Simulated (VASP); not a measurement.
## Dielectric calculation, with input and output: TiO₂ (part 1 of 2)

System: TiO₂ (P3₁21, 9 atoms in the cell).
Method: Kohn-Sham DFT of a periodic cell, PBE, VASP PAW PBE potentials, recommended, no spin polarisation (VASP 6.6.1).

The structure derives from a Materials Project entry. It belongs to a series of runs on one base structure; here: grid = ENCUT=650 k=2x2x2 EDIFF=1e-08 PREC=Accurate LREAL=False SIGMA=0.01.

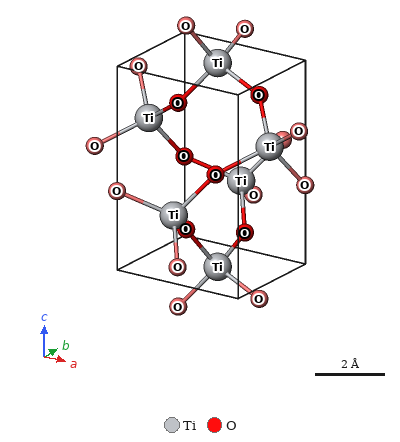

The structure (ball-and-stick view of the cell of the calculation, seen slightly off an axis; neighbours outside the cell are drawn fainter). Near neighbours in the crystal (not all of them lie inside the picture): Ti has 4 O at 1.81 to 1.82 Å; O has 2 Ti at 1.81 to 1.82 Å.

INCAR
```
  PREC = Accurate
  ENCUT = 650
  EDIFF = 1E-8
  ISMEAR = 0
  SIGMA = 0.01
  LREAL = F
  LASPH = T
  NELM = 100
  ALGO = Normal
  ISIF = 2
  LWAVE = F
  LCHARG = F
  GGA = PE
  LEPSILON = T
```

KPOINTS
```
regular mesh
0
Gamma
  2 2 2
```

POSCAR
```
TiO2
1.0
    5.5822227355      0.0000000000      0.0000000000
   -2.7911113678      4.8343466985      0.0000000000
    0.0000000000      0.0000000000      6.0824678800
Ti O
3 6
Direct
    0.4669367500      0.0000000000      0.3333333333
    0.0000000000      0.4669367500      0.6666666667
    0.5330632500      0.5330632500      0.0000000000
    0.5810657200      0.8514331800      0.1206639333
    0.7296325400      0.1485668200      0.5460027333
    0.2703674600      0.4189342800      0.7873306000
    0.8514331800      0.5810657200      0.8793360667
    0.1485668200      0.7296325400      0.4539972667
    0.4189342800      0.2703674600      0.2126694000
```

Run as:
```bash
cat potpaw_PBE.64/Ti_sv/POTCAR potpaw_PBE.64/O/POTCAR > POTCAR
mpirun -np 1 vasp_std > vasp.out
```

OSZICAR
```
N       E                     dE             d eps       ncg     rms          rms(c)
DAV:   1     0.114631454789E+04    0.11463E+04   -0.41492E+04   352   0.208E+03
DAV:   2     0.140274954803E+03   -0.10060E+04   -0.97744E+03   355   0.584E+02
DAV:   3    -0.880895930004E+02   -0.22836E+03   -0.22696E+03   516   0.236E+02
DAV:   4    -0.103828549577E+03   -0.15739E+02   -0.15725E+02   528   0.658E+01
DAV:   5    -0.104890532568E+03   -0.10620E+01   -0.10617E+01   512   0.130E+01    0.432E+01
DAV:   6    -0.811704228785E+02    0.23720E+02   -0.21189E+02   535   0.107E+02    0.180E+01
DAV:   7    -0.804732966597E+02    0.69713E+00   -0.42339E+01   496   0.391E+01    0.113E+01
DAV:   8    -0.804967850232E+02   -0.23488E-01   -0.53733E+00   461   0.179E+01    0.363E+00
DAV:   9    -0.803795857904E+02    0.11720E+00   -0.12492E+00   514   0.817E+00    0.115E+00
DAV:  10    -0.803971956312E+02   -0.17610E-01   -0.11313E-01   397   0.246E+00    0.398E-01
[... 226 further cycles ...]
RMM:  20    -0.141154848025E+01    0.98923E-06   -0.10684E-05   835   0.174E-03    0.314E-04
RMM:  21    -0.141154714876E+01    0.13315E-05   -0.90079E-06   818   0.172E-03    0.245E-04
RMM:  22    -0.141154346321E+01    0.36855E-05   -0.11874E-05   805   0.176E-03    0.757E-05
RMM:  23    -0.141154205098E+01    0.14122E-05    0.42055E-06   850   0.170E-03    0.397E-05
RMM:  24    -0.141154228755E+01   -0.23657E-06   -0.18304E-06   819   0.169E-03    0.247E-05
RMM:  25    -0.141154259607E+01   -0.30851E-06   -0.69614E-06   795   0.168E-03    0.236E-05
RMM:  26    -0.141154262280E+01   -0.26732E-07   -0.90601E-06   790   0.168E-03    0.242E-05
RMM:  27    -0.141154236949E+01    0.25331E-06   -0.72904E-06   802   0.168E-03    0.142E-05
RMM:  28    -0.141154285287E+01   -0.48337E-06   -0.18915E-05   795   0.168E-03    0.102E-05
RMM:  29    -0.141154364376E+01   -0.79089E-06   -0.11806E-05   787   0.168E-03    0.640E-06
```

Parts of OUTCAR
```
PREC = Accurate
   ENCUT = 650
   EDIFF = 1E-8
   ISMEAR = 0
   LREAL = F
   LASPH = T
   NELM = 100
   ISIF = 2
   GGA = PE
   LEPSILON = T

 Found      4 irreducible k-points:

 Following reciprocal coordinates:
            Coordinates               Weight
  0.000000  0.000000  0.000000      1.000000
  0.500000  0.000000  0.000000      3.000000
  0.000000  0.000000  0.500000      1.000000
  0.500000  0.000000  0.500000      3.000000
   k-points           NKPTS =      4   k-points in BZ     NKDIM =      4   number of bands    NBANDS=     43
   number of dos      NEDOS =    301   number of ions     NIONS =      9
   total plane-waves  NPLWV = 124416
   dimension x,y,z NGX =    48 NGY =   48 NGZ =   54
   dimension x,y,z NGXF=    96 NGYF=   96 NGZF=  108
   ions per type =               3   6
   NGX,Y,Z   is equivalent  to a cutoff of  14.30, 14.30, 14.76 a.u.
   NGXF,Y,Z  is equivalent  to a cutoff of  28.59, 28.59, 29.52 a.u.
 SYSTEM =  unknown system
   PREC   = accura    normal or accurate (medium, high low for compatibility)
   ISTART =      0    job   : 0-new  1-cont  2-samecut
   ICHARG =      2    charge: 1-file 2-atom 10-const
   ISPIN  =      1    spin polarized calculation?
   LNONCOLLINEAR =      F non collinear calculations
   LSORBIT =      F    spin-orbit coupling
   LASPH  =      T    aspherical Exc in radial PAW
   ENCUT  =  650.0 eV  47.77 Ry    6.91 a.u.  11.60 11.60 12.64*2*pi/ulx,y,z
   NELM   =    100;   NELMIN=  2; NELMDL= -5     # of ELM steps
   EDIFF  = 0.1E-07   stopping-criterion for ELM
   LREAL  =      F    real-space projection
   EDIFFG = 0.1E-06   stopping-criterion for IOM
   NSW    =      0    number of steps for IOM
   IBRION =     -1    ionic relax: 0-MD 1-quasi-New 2-CG
   NFREE  =      0    steps in history (QN), initial steepest desc. (CG)
   ISIF   =      2    stress and relaxation
   ISYM   =      2    0-nonsym 1-usesym 2-fastsym
   POTIM  = 0.5000    time-step for ionic-motion
   TEBEG  =    0.0;   TEEND  =   0.0 temperature during run
   PSTRESS=    0.0 pullay stress
   NELECT =      72.0000    total number of electrons
   NUPDOWN=      -1.0000    fix difference up-down
   EMIN   =  10.00;   EMAX   =-10.00  energy-range for DOS
   EFERMI =   0.00;   METHOD = LEGACY
   ISMEAR =     0;   SIGMA  =   0.01  broadening in eV -4-tet -1-fermi 0-gaus
   EFERMI_NEDOS =   21; number of points for ismear=-14 and -15
   IALGO  =     38    algorithm
   IMIX   =      4    mixing-type and parameters
     AMIX     =   0.40;   BMIX     =  1.00
     AMIX_MAG =   1.60;   BMIX_MAG =  1.00
  volume/ion in A,a.u.               =      18.24       123.08
  Fermi-wavevector in a.u.,A,eV,Ry     =   1.243877  2.350587 21.051339  1.547230
  Thomas-Fermi vector in A             =   2.378168
   LORBIT       =      0    0 simple, 1 ext, 2 COOP (PROOUT), +10 PAW based schemes
   GGA     = PE    functional components
   LHFCALC =     F    Hartree Fock is set to
   AEXX    =    0.0000 exact exchange contribution
   IVDW    =     0    specifies the selected vdW correction
   LEPSILON=     T    determine dielectric tensor
   LRPA    =     F    only Hartree local field effects (RPA)
 non-spin polarized calculation
 Gauss-broadening in eV      SIGMA  =   0.01
  energy-cutoff  :      650.00
  volume of cell :      164.14
 maximum number of plane-waves:      6218
 NGX is ok and might be reduce to    48
   NGX = 23   NGY = 23   NGZ = 25

--------------------------------------- Ionic step        1  -------------------------------------------

 number of electron      71.9999997 magnetization

 E-fermi :  -0.8435     XC(G=0):  -8.0198     alpha+bet : -7.8714

 val. band max:       -1.0068755739   @ k =   0.0000   0.0000   0.5000
 cond. band min:       2.5274249347   @ k =   0.0000   0.0000   0.5000
 fundamental gap:      3.5343005086
 Fermi energy:        -0.8434511549

 k-point     1 :       0.0000    0.0000    0.0000
  band No.  band energies     occupation
      1     -56.3333      2.00000
      2     -56.3210      2.00000
      3     -56.3210      2.00000
      4     -32.7739      2.00000
      5     -32.7454      2.00000
      6     -32.7454      2.00000
      7     -32.7222      2.00000
      8     -32.7222      2.00000
      9     -32.6220      2.00000
     10     -32.6156      2.00000
     11     -32.6056      2.00000
     12     -32.6056      2.00000
     13     -17.0606      2.00000
     14     -16.5231      2.00000
     15     -16.5231      2.00000
     16     -16.3880      2.00000
     17     -16.3880      2.00000
     18     -16.3537      2.00000
     19      -3.8704      2.00000
     20      -3.8704      2.00000
     21      -3.7990      2.00000
     22      -3.6876      2.00000
     23      -3.6876      2.00000
     24      -3.5117      2.00000
     25      -3.4277      2.00000
     26      -3.2960      2.00000
     27      -3.2960      2.00000
     28      -2.2791      2.00000
     29      -2.2791      2.00000
     30      -2.1041      2.00000
     31      -1.8965      2.00000
     32      -1.8405      2.00000
     33      -1.8405      2.00000
     34      -1.3252      2.00000
     35      -1.3156      2.00000
     36      -1.3156      2.00000
     37       2.5787      0.00000
     38       3.1502      0.00000
     39       3.1502      0.00000
     40       3.5681      0.00000
     41       3.5681      0.00000
     42       3.7198      0.00000
     43       4.2435      0.00000

 k-point     2 :       0.5000    0.0000    0.0000
  band No.  band energies     occupation
      1     -56.3292      2.00000
      2     -56.3251      2.00000
      3     -56.3210      2.00000
      4     -32.7687      2.00000
      5     -32.7607      2.00000
      6     -32.7554      2.00000
      7     -32.7165      2.00000
      8     -32.6872      2.00000
      9     -32.6392      2.00000
     10     -32.6197      2.00000
     11     -32.6168      2.00000
     12     -32.5946      2.00000
     13     -16.8631      2.00000
     14     -16.7075      2.00000
     15     -16.5359      2.00000
     16     -16.3823      2.00000
     17     -16.3773      2.00000
     18     -16.3655      2.00000
     19      -3.8768      2.00000
     20      -3.8041      2.00000
     21      -3.7839      2.00000
     22      -3.7835      2.00000
     23      -3.6763      2.00000
     24      -3.5959      2.00000
     25      -3.1792      2.00000
     26      -3.0599      2.00000
     27      -3.0067      2.00000
     28      -2.8828      2.00000
     29      -2.5086      2.00000
     30      -2.3359      2.00000
     31      -2.0215      2.00000
     32      -1.8342      2.00000
     33      -1.8075      2.00000
     34      -1.7996      2.00000
     35      -1.1995      2.00000
     36      -1.0362      2.00000
     37       2.8094      0.00000
     38       2.8125      0.00000
     39       3.1244      0.00000
     40       3.7424      0.00000
     41       4.2097      0.00000
     42       4.3456      0.00000
     43       4.5080      0.00000

 k-point     3 :       0.0000    0.0000    0.5000
  band No.  band energies     occupation
      1     -56.3292      2.00000
      2     -56.3292      2.00000
      3     -56.3169      2.00000
      4     -32.7594      2.00000
      5     -32.7589      2.00000
      6     -32.7589      2.00000
      7     -32.7422      2.00000
      8     -32.6531      2.00000
      9     -32.6531      2.00000
     10     -32.6209      2.00000
     11     -32.6209      2.00000
     12     -32.5904      2.00000
     13     -16.8721      2.00000
     14     -16.8721      2.00000
     15     -16.3900      2.00000
     16     -16.3695      2.00000
     17     -16.3695      2.00000
     18     -16.3639      2.00000
     19      -3.8592      2.00000
     20      -3.8592      2.00000
     21      -3.8584      2.00000
     22      -3.7081      2.00000
     23      -3.7081      2.00000
     24      -3.5765      2.00000
     25      -3.3879      2.00000
     26      -3.0197      2.00000
     27      -3.0197      2.00000
     28      -2.5996      2.00000
     29      -2.5996      2.00000
     30      -2.4633      2.00000
     31      -2.0240      2.00000
     32      -2.0240      2.00000
     33      -1.6054      2.00000
     34      -1.0518      2.00000
     35      -1.0518      2.00000
     36      -1.0069      2.00000
     37       2.5274      0.00000
     38       2.9339      0.00000
     39       2.9339      0.00000
     40       3.3479      0.00000
     41       3.4207      0.00000
     42       3.4207      0.00000
     43       4.5386      0.00000
```

Cost: the VASP run behind this (9 atoms in its input) took 14 min of wall time on one MPI rank of Intel Xeon Platinum 8488C (Sapphire Rapids). The host was shared with other jobs, which can slow a run.
